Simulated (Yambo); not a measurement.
# AgCl: absorption with the interaction of electron and hole

AgCl in the cubic space group Fm3̄m, a = 5.597 Å. Yambo solved the Bethe–Salpeter equation on PBE bands, whose empty ones were raised by 1.41 eV, with 5 filled and 2 empty bands. The dashed curve leaves the interaction of electron and hole out. All lines were widened by a Gaussian of 0.41 eV.

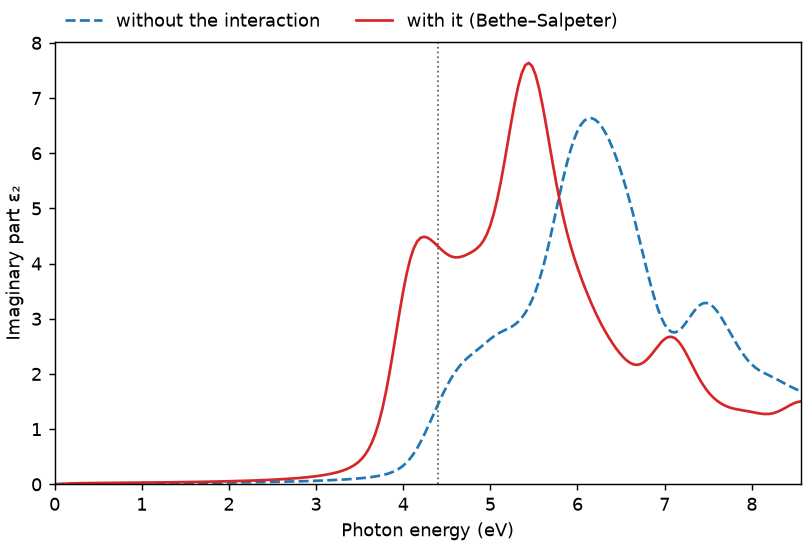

The dotted line marks the smallest vertical gap on the mesh, 4.40 eV. The run's lowest bright exciton lies at 4.10 eV, 0.30 eV below that gap: an electron and a hole bound to each other. The wide lines of the plot merge it with its neighbours. The interaction adds strength to the first part of the spectrum. The tallest peak lies at 5.4 eV with the interaction and at 6.2 eV without.

On a mesh of 12 × 12 × 12 k-points a binding energy isn't settled, but the trend is clear. All energies rest on the gap that was put in, which can be off by over 1 eV. Only the bands nearest the gap take part, so both curves lack strength, most of all at high energy. Spin–orbit coupling isn't included.

Unless a measurement is named, the values are calculated.

The run (Yambo, BSE, from stored screening, PBE, AgCl, 2 atoms, k-mesh 12×12×12, cutoff 74 Ry, 2 empty bands) took 4 min on 8 MPI ranks of Arm Neoverse V2, shared host. The earlier runs whose files it reads are not counted.
